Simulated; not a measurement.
# C3H6GeS: a spread of methods and bases

Aim: run C3H6GeS under a spread of inputs, and see what each costs and gives.

The runs use an electronic-structure code, Gaussian basis; the settings change from run to run.

## 1. The molecule

The geometry comes from an earlier relaxation with PBE0-D4 in a triple-zeta def2 set; it is a stationary point, not always the lowest conformer.

SMILES `[GeH3]/[CH]=C1\CS1`, 11 atoms, charge 0, spin multiplicity 1.

Atoms are counted from 1 here; the program's logs count them from 0.

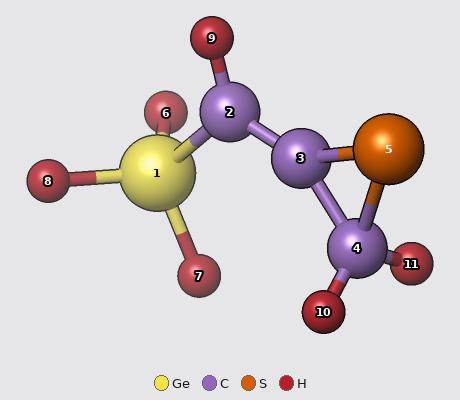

The geometry (germanium yellow, carbon purple, sulfur orange, hydrogen red); atoms are numbered from 1 in the order of the file.

## 2. RPA/aug-pcseg-2

Options: charge +1, multiplicity 2.

in.yaml reads:

```yaml
crystal:
  periodic: [false, false, false]
  atoms:
    - {symbol: Ge, position_ang: [-1.756375, 0.347068, 0.215226]}
    - {symbol: C, position_ang: [-0.081194, -0.137090, 1.050807]}
    - {symbol: C, position_ang: [1.024378, -0.275223, 0.341902]}
    - {symbol: C, position_ang: [1.617379, -0.213583, -0.981331]}
    - {symbol: S, position_ang: [2.711084, -0.654282, 0.422703]}
    - {symbol: H, position_ang: [-2.303521, 1.652166, 0.820646]}
    - {symbol: H, position_ang: [-1.516908, 0.540380, -1.290885]}
    - {symbol: H, position_ang: [-2.807583, -0.756870, 0.429487]}
    - {symbol: H, position_ang: [-0.041697, -0.301125, 2.123037]}
    - {symbol: H, position_ang: [1.416536, -1.017123, -1.683627]}
    - {symbol: H, position_ang: [1.803301, 0.758783, -1.427566]}
basis:
  gaussian: {orbitals: aug-pcseg-2}
total_charge: 1
magnetization: {spin_polarized: true, initial_magnetization: 1}
hamiltonian: {xc: {name: HF}}
correlation: {method: rpa}
```

Started as:

```bash
$ dft run in.yaml --threads 4 --pin off --events-out ev --progress --plain --max-ram 10444MiB
```

The program printed:

```text
Functional definition: HF
  name "HF"
  cite "Fock, Z. Phys. 61, 126 (1930) doi:10.1007/BF01340294"
  parent pbe
  exchange = exact_x
  correlation = 0
2360 factors; integrals over basis functions are off by at most 1.0e-3 eV
mean field evaluation 1: about -70461.9148 eV, gradient 3.5e1 eV
mean field evaluation 2: about -70461.9193 eV, gradient 3.5e1 eV
mean field evaluation 4: about -70469.1608 eV, gradient 4.5e0 eV
mean field evaluation 8: about -70469.5280 eV, gradient 5.1e-1 eV
mean field evaluation 16: about -70469.5465 eV, gradient 3.4e-6 eV
mean field -70469.54650491 eV, -2589.7080680813 hartree, gradient 3.4e-6 eV, S^2 0.910636; 2 other end points of the search recorded, 0 dependent functions left out
17 core orbitals not correlated: weight in the atoms' cores, before any rotation towards them, 1.000 or more for the frozen orbitals, at most 0.000 for the correlated occupied ones
reference -70469.54650491 eV, -2589.7080680813 hartree; 19, 18 occupied and 349, 350 virtual orbitals, 2360 factors
Total energy: -70496.00029137 eV, -2590.6802268026 hartree
```

Wall time 55 s (4 threads of Intel Xeon Platinum 8488C, shared host); peak memory 2.5 GiB.

⟨S²⟩ 0.911. The spin excess of 0.16 shows a contaminated determinant.

## 3. B3LYP5/aug-pcseg-2

Options: the search for lower states set to light.

Edit in.yaml of step 2 so:

```diff
@@ -16,5 +16,3 @@
   gaussian: {orbitals: aug-pcseg-2}
-total_charge: 1
-magnetization: {spin_polarized: true, initial_magnetization: 1}
-hamiltonian: {xc: {name: HF}}
-correlation: {method: rpa}
+hamiltonian: {xc: {name: B3LYP5}}
+scf: {lower_state_search: light}
```

Launched as before.

The program printed:

```text
Functional definition: B3LYP5
  name "B3LYP5"
  cite "Stephens, Devlin, Chabalowski & Frisch, J. Phys. Chem. 98, 11623 (1994) doi:10.1021/j100096a001"
  cite "Becke, Phys. Rev. A 38, 3098 (1988) doi:10.1103/PhysRevA.38.3098"
  cite "Lee, Yang & Parr, Phys. Rev. B 37, 785 (1988) doi:10.1103/PhysRevB.37.785"
  cite "Vosko, Wilk & Nusair, Can. J. Phys. 58, 1200 (1980) doi:10.1139/p80-159"
  parameter a0 = 0.2
  parameter ax = 0.72
  parameter ac = 0.81
  exchange = (1 - a0 - ax)*slater_x + ax*b88_x + a0*exact_x
  correlation = (1 - ac)*vwn5_c + ac*lyp_c
1770 factors; their error is unknown
mean field evaluation 1: about -70540.2050 eV, gradient 8.6e1 eV
mean field evaluation 2: about -70439.8891 eV, gradient 1.8e2 eV
mean field evaluation 4: about -70557.0801 eV, gradient 1.9e1 eV
mean field evaluation 8: about -70557.8397 eV, gradient 2.1e-1 eV
mean field evaluation 16: about -70558.0658 eV, gradient 3.4e-4 eV
mean field -70558.06578523 eV, -2592.9610916325 hartree, gradient 3.4e-5 eV, S^2 0.000000; 0 other end points of the search recorded, 0 dependent functions left out
reference -70558.06614175 eV, -2592.9611047343 hartree; 36, 36 occupied and 349, 349 virtual orbitals, 1770 factors
Total energy: -70558.06614175 eV, -2592.9611047343 hartree
```

Run time: 6.5 s. Hardware: 4 threads of Intel Xeon Platinum 8488C, shared host; peak memory 1.2 GiB.

## 4. B3LYP5/6-31G*

This run has the search for lower states set to light.

Edit in.yaml of step 3 so:

```diff
@@ -15,3 +15,3 @@
 basis:
-  gaussian: {orbitals: aug-pcseg-2}
+  gaussian: {orbitals: "6-31G*"}
 hamiltonian: {xc: {name: B3LYP5}}
```

Same command.

The program printed:

```text
Functional definition: B3LYP5
  name "B3LYP5"
  cite "Stephens, Devlin, Chabalowski & Frisch, J. Phys. Chem. 98, 11623 (1994) doi:10.1021/j100096a001"
  cite "Becke, Phys. Rev. A 38, 3098 (1988) doi:10.1103/PhysRevA.38.3098"
  cite "Lee, Yang & Parr, Phys. Rev. B 37, 785 (1988) doi:10.1103/PhysRevB.37.785"
  cite "Vosko, Wilk & Nusair, Can. J. Phys. 58, 1200 (1980) doi:10.1139/p80-159"
  parameter a0 = 0.2
  parameter ax = 0.72
  parameter ac = 0.81
  exchange = (1 - a0 - ax)*slater_x + ax*b88_x + a0*exact_x
  correlation = (1 - ac)*vwn5_c + ac*lyp_c
1101 factors; integrals over basis functions are off by at most 1.0e-3 eV
mean field evaluation 1: about -70540.2100 eV, gradient 5.2e1 eV
mean field evaluation 2: about -70531.4602 eV, gradient 7.4e1 eV
mean field evaluation 4: about -70546.4538 eV, gradient 4.1e0 eV
mean field evaluation 8: about -70546.6816 eV, gradient 2.8e-1 eV
mean field evaluation 16: about -70546.6818 eV, gradient 4.5e-5 eV
mean field -70546.68184581 eV, -2592.5427395751 hartree, gradient 5.7e-5 eV, S^2 0.000000; 0 other end points of the search recorded, 0 dependent functions left out
reference -70546.68211222 eV, -2592.5427493655 hartree; 36, 36 occupied and 75, 75 virtual orbitals, 1101 factors
Total energy: -70546.68211222 eV, -2592.5427493655 hartree
```

It took 1.1 s on 4 threads of Intel Xeon Platinum 8488C, shared host.

## 5. PBE0/cc-pVDZ

Options: charge -1, multiplicity 2, D3(BJ) with three-body dispersion.

Edit in.yaml of step 4 so:

```diff
@@ -15,4 +15,6 @@
 basis:
-  gaussian: {orbitals: "6-31G*"}
-hamiltonian: {xc: {name: B3LYP5}}
-scf: {lower_state_search: light}
+  gaussian: {orbitals: cc-pVDZ}
+total_charge: -1
+magnetization: {spin_polarized: true, initial_magnetization: 1}
+hamiltonian: {xc: {name: PBE0}, dispersion: d3bjatm}
+output: {forces: true}
```

Same command.

The program printed:

```text
Functional definition: PBE0
  name "PBE0"
  cite "Adamo & Barone, J. Chem. Phys. 110, 6158 (1999) doi:10.1063/1.478522"
  cite "Perdew, Burke & Ernzerhof, Phys. Rev. Lett. 77, 3865 (1996) doi:10.1103/PhysRevLett.77.3865"
  parent pbe
  parameter a = 0.25
  parameter kappa = 0.804
  parameter beta = 0.06672455060314922
  exchange = (1 - a)*pbe_x(kappa = kappa, mu = beta*pi^2/3) + a*exact_x
  correlation = pbe_c(beta = beta)
1172 factors; integrals over basis functions are off by at most 1.2e-3 eV
mean field evaluation 1: about -70539.5775 eV, gradient 2.8e1 eV
mean field evaluation 2: about -70529.7310 eV, gradient 4.8e1 eV
mean field evaluation 4: about -70543.4326 eV, gradient 3.1e0 eV
mean field evaluation 8: about -70543.7099 eV, gradient 2.2e-1 eV
mean field evaluation 16: about -70543.7105 eV, gradient 1.4e-2 eV
mean field evaluation 32: about -70543.7107 eV, gradient 1.2e-4 eV
mean field -70543.71068277 eV, -2592.4335513472 hartree, gradient 8.4e-6 eV, S^2 0.753112; 3 other end points of the search recorded, 0 dependent functions left out
the calculation of the forces begins
reference -70543.71071419 eV, -2592.4335525021 hartree; 37, 36 occupied and 80, 81 virtual orbitals, 1172 factors
Total energy: -70543.95536686 eV, -2592.4425433219 hartree
Atom 0 at    -1.756375     0.347068     0.215226 Å, force     2.126573    -0.597756     0.891125 eV/Å
Atom 1 at    -0.081194    -0.137090     1.050807 Å, force    -4.234777     0.698211     1.594192 eV/Å
Atom 2 at     1.024378    -0.275223     0.341902 Å, force     2.960843    -0.130310    -3.242028 eV/Å
Atom 3 at     1.617379    -0.213583    -0.981331 Å, force    -0.817155    -0.065338     1.697625 eV/Å
Atom 4 at     2.711084    -0.654282     0.422703 Å, force     1.566212    -0.376061     0.210749 eV/Å
Atom 5 at    -2.303521     1.652166     0.820646 Å, force    -0.734163     0.469043     0.068688 eV/Å
Atom 6 at    -1.516908     0.540380    -1.290885 Å, force    -0.136583     0.064765    -0.273136 eV/Å
Atom 7 at    -2.807583    -0.756870     0.429487 Å, force    -0.892893    -0.144201    -0.063105 eV/Å
Atom 8 at    -0.041697    -0.301125     2.123037 Å, force    -0.174711     0.002324     0.322847 eV/Å
Atom 9 at     1.416536    -1.017123    -1.683627 Å, force     0.014629    -0.571446    -0.709432 eV/Å
Atom 10 at     1.803301     0.758783    -1.427566 Å, force     0.322026     0.650768    -0.497526 eV/Å
Dipole moment:    -0.456829     0.132470    -0.188504 e Å
```

It took 6 s on 4 threads of Intel Xeon Platinum 8488C, shared host.

Largest force 4.578 eV/Å, ⟨S²⟩ 0.753.

## 6. SPW92/STO-3G

Set apart from the defaults: a grid of angular degree 23.

Edit in.yaml of step 5 so:

```diff
@@ -15,6 +15,4 @@
 basis:
-  gaussian: {orbitals: cc-pVDZ}
-total_charge: -1
-magnetization: {spin_polarized: true, initial_magnetization: 1}
-hamiltonian: {xc: {name: PBE0}, dispersion: d3bjatm}
+  gaussian: {orbitals: STO-3G, final_grid: {core_spheres: 8, valence_spheres: 7, degree: 23}}
+hamiltonian: {xc: {name: SPW92}}
 output: {forces: true}
```

The command is unchanged.

The program printed:

```text
Functional definition: SPW92
  name "SPW92"
  cite "Dirac, Proc. Camb. Phil. Soc. 26, 376 (1930) doi:10.1017/S0305004100016108"
  cite "Slater, Phys. Rev. 81, 385 (1951) doi:10.1103/PhysRev.81.385"
  cite "Perdew & Wang, Phys. Rev. B 45, 13244 (1992) doi:10.1103/PhysRevB.45.13244"
  exchange = slater_x
  correlation = pw_c
576 factors; integrals over basis functions are off by at most 3.7e-5 eV
mean field evaluation 1: about -69122.2687 eV, gradient 4.6e2 eV
mean field evaluation 2: about -68997.7901 eV, gradient 1.9e2 eV
mean field evaluation 4: about -68719.2251 eV, gradient 1.8e2 eV
mean field evaluation 8: about -69583.2528 eV, gradient 4.1e1 eV
mean field evaluation 16: about -69590.7701 eV, gradient 2.0e-5 eV
mean field -69590.77006423 eV, -2557.4136295423 hartree, gradient 2.0e-5 eV, S^2 0.000000; 0 other end points of the search recorded, 0 dependent functions left out
the calculation of the forces begins
reference -69590.77007947 eV, -2557.4136301024 hartree; 36, 36 occupied and 12, 12 virtual orbitals, 576 factors
Total energy: -69590.77007947 eV, -2557.4136301024 hartree
Atom 0 at    -1.756375     0.347068     0.215226 Å, force     0.142239    -0.049341     0.139683 eV/Å
Atom 1 at    -0.081194    -0.137090     1.050807 Å, force    -3.222335     0.870141    -1.198891 eV/Å
Atom 2 at     1.024378    -0.275223     0.341902 Å, force    -0.066418    -0.105400     0.825931 eV/Å
Atom 3 at     1.617379    -0.213583    -0.981331 Å, force     0.861297    -0.136875    -0.345581 eV/Å
Atom 4 at     2.711084    -0.654282     0.422703 Å, force     0.496284    -0.113856     0.041753 eV/Å
Atom 5 at    -2.303521     1.652166     0.820646 Å, force     0.813884    -2.027560    -0.955702 eV/Å
Atom 6 at    -1.516908     0.540380    -1.290885 Å, force    -0.381723    -0.300736     2.351478 eV/Å
Atom 7 at    -2.807583    -0.756870     0.429487 Å, force     1.601574     1.734236    -0.342782 eV/Å
Atom 8 at    -0.041697    -0.301125     2.123037 Å, force    -0.040596    -0.073754     0.576512 eV/Å
Atom 9 at     1.416536    -1.017123    -1.683627 Å, force    -0.201327    -0.353334    -0.611658 eV/Å
Atom 10 at     1.803301     0.758783    -1.427566 Å, force    -0.002879     0.556477    -0.480743 eV/Å
Dipole moment:    -0.012848     0.019105    -0.114797 e Å
```

It took 0.4 s on 4 threads of Intel Xeon Platinum 8488C, shared host.

Largest force 3.547 eV/Å, dipole 0.56 D.

(Part 1 of 2 ends here.)
